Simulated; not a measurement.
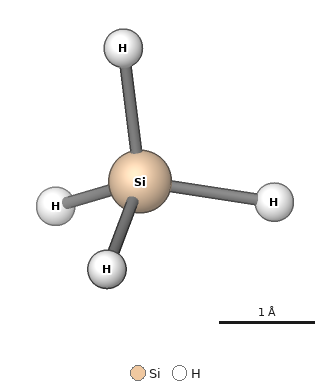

Fig. 1: The structure as given in the input (ball-and-stick view, seen at a tilt). Bond lengths as drawn: H–Si 1.48 Å.

Single-point calculation of SiH4

The run: single-point calculation of SiH4. Method and program: RKS B3LYP-D4/def2-TZVPP.

The geometry comes from this level: PBE0-D4/def2-TZVP.

**Output**
```
Functional definition: B3LYP
  name "B3LYP"
  cite "Stephens, Devlin, Chabalowski & Frisch, J. Phys. Chem. 98, 11623 (1994) doi:10.1021/j100096a001"
  cite "Becke, Phys. Rev. A 38, 3098 (1988) doi:10.1103/PhysRevA.38.3098"
  cite "Lee, Yang & Parr, Phys. Rev. B 37, 785 (1988) doi:10.1103/PhysRevB.37.785"
  cite "Vosko, Wilk & Nusair, Can. J. Phys. 58, 1200 (1980) doi:10.1139/p80-159"
  parameter a0 = 0.2
  parameter ax = 0.72
  parameter ac = 0.81
  exchange = (1 - a0 - ax)*slater_x + ax*b88_x + a0*exact_x
  correlation = (1 - ac)*vwn_rpa_c + ac*lyp_c
527 factors; their error is unknown
mean field evaluation 1: about -7943.0305 eV, gradient 1.1e1 eV
mean field evaluation 2: about -7943.3771 eV, gradient 5.1e0 eV
mean field evaluation 4: about -7943.4598 eV, gradient 9.7e-2 eV
mean field evaluation 8: about -7943.4701 eV, gradient 1.3e-3 eV
mean field -7943.47011333 eV, -291.9171423873 hartree, gradient 4.1e-5 eV, S^2 0.000000; 0 other end points of the search recorded, 0 dependent functions left out
reference -7943.47032398 eV, -291.9171501289 hartree; 9, 9 occupied and 89, 89 virtual orbitals, 527 factors
Total energy: -7943.53898958 eV, -291.9196735429 hartree
```

This output came from the following input.

**The input**
```yaml
crystal:
  periodic: [false, false, false]
  atoms:
    - {symbol: Si, position_ang: [1.448925, -1.779808, 0.481716]}
    - {symbol: H, position_ang: [2.537974, -1.278023, -0.393737]}
    - {symbol: H, position_ang: [1.231882, -0.825349, 1.598031]}
    - {symbol: H, position_ang: [1.827066, -3.106251, 1.031104]}
    - {symbol: H, position_ang: [0.198808, -1.909525, -0.308618]}
basis:
  gaussian: {orbitals: def2-TZVPP}
hamiltonian: {xc: {name: B3LYP}, dispersion: d4}
```

Launch command:
```bash
dft run in.yaml --threads 8 --pin off --events-out ev --progress --plain --max-ram 19148MiB
```

**Summary**

```json
{"quantity": "outcome", "value": "converged"}
{"quantity": "total energy", "value": "−7943.5390 eV"}
{"quantity": "mean-field energy", "value": "−7943.4703 eV"}
{"quantity": "dispersion energy", "value": "−0.0687 eV"}
{"quantity": "SCF solution under orbital rotations", "value": "stable"}
{"quantity": "hardware", "value": "8 threads of Intel Xeon, 54 GiB of memory available, shared host"}
{"quantity": "peak memory", "value": "0.64 GiB"}
```

The B3LYP-D4/def2-TZVPP run behind this (5 atoms in its input) needed 0.2 s (wall time) on 8 threads of Intel Xeon Platinum 8488C. The machine was shared with other jobs. The program was a development build.
